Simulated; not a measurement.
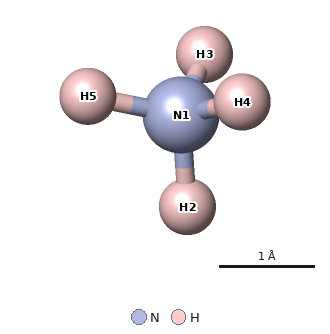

The structure (ball-and-stick view, seen at a tilt; atoms are numbered from 1 in the order of the input). Bond lengths as drawn: H–N 1.02 to 1.05 Å.

**Single-point calculation of NH₄ (charge +1)**

- system: NH₄, charge +1
- method: RKS PBE-D4/STO-3G

The geometry is one partner of a complex, in the basis of both. The input adds 8 ghost centres (basis functions without nuclei or electrons, not drawn) at the places of a partner molecule, so the energy is that in the basis of the pair. The geometry comes from this level: PBE0-D4/def2-TZVP.

**Input file**
```yaml
crystal:
  periodic: [false, false, false]
  atoms:
    - {symbol: N, position_ang: [-0.167053, 0.059888, -2.783104]}
    - {symbol: H, position_ang: [-0.786969, -0.621636, -3.224339]}
    - {symbol: H, position_ang: [-0.582911, 0.990618, -2.848830]}
    - {symbol: H, position_ang: [0.736295, 0.056134, -3.259894]}
    - {symbol: H, position_ang: [-0.034295, -0.188658, -1.774153]}
basis:
  gaussian:
    orbitals: STO-3G
    ghost_atoms:
      - {symbol: Si, position_ang: [0.712707, -0.072197, 2.801612]}
      - {symbol: Si, position_ang: [-0.498090, 0.011120, 0.796857]}
      - {symbol: H, position_ang: [2.021600, 0.578978, 2.554973]}
      - {symbol: H, position_ang: [-0.073070, 0.661360, 3.821064]}
      - {symbol: H, position_ang: [0.881320, -1.499130, 3.163281]}
      - {symbol: H, position_ang: [0.283273, -0.711647, -0.286948]}
      - {symbol: H, position_ang: [-0.665390, 1.385289, 0.238158]}
      - {symbol: H, position_ang: [-1.827417, -0.650022, 0.801322]}
total_charge: 1
hamiltonian: {xc: pbe, dispersion: d4}
```

Machine: 4 threads of Arm Neoverse V1, 23 GiB of memory available, shared host.

Launch command:
```bash
dft run in.yaml --threads 4 --pin off --events-out ev --progress --plain --max-ram 9574MiB
```

**Log**
```
Functional definition: PBE
  name "PBE"
  cite "Perdew, Burke & Ernzerhof, Phys. Rev. Lett. 77, 3865 (1996) doi:10.1103/PhysRevLett.77.3865"
  parent pbe
  parameter kappa = 0.804
  parameter beta = 0.06672455060314922
  exchange = pbe_x(kappa = kappa, mu = beta*pi^2/3)
  correlation = pbe_c(beta = beta)
313 factors; integrals over basis functions are off by at most 2.4e-3 eV
mean field evaluation 1: about -1524.8269 eV, gradient 3.0e1 eV
mean field evaluation 2: about -1523.8199 eV, gradient 3.8e1 eV
mean field evaluation 4: about -1527.2800 eV, gradient 2.4e-1 eV
mean field evaluation 8: about -1527.2470 eV, gradient 1.2e-4 eV
mean field -1527.24699624 eV, -56.1252919067 hartree, gradient 2.3e-5 eV, S^2 0.000000; 0 other end points of the search recorded, 0 dependent functions left out
reference -1527.24701369 eV, -56.1252925478 hartree; 5, 5 occupied and 28, 28 virtual orbitals, 313 factors
Total energy: -1527.25768779 eV, -56.1256848138 hartree
```

**Key numbers**

```tsv
quantity	value
outcome	converged
total energy	−1527.2577 eV
mean-field energy	−1527.2470 eV
dispersion energy	−0.0107 eV
SCF solution under orbital rotations	stable
peak memory	0.69 GiB
```

The PBE-D4/STO-3G run behind this (5 atoms in its input) needed 0.3 s (wall time) on 4 threads of Arm Neoverse V1. The machine was shared, and the program was a development build.
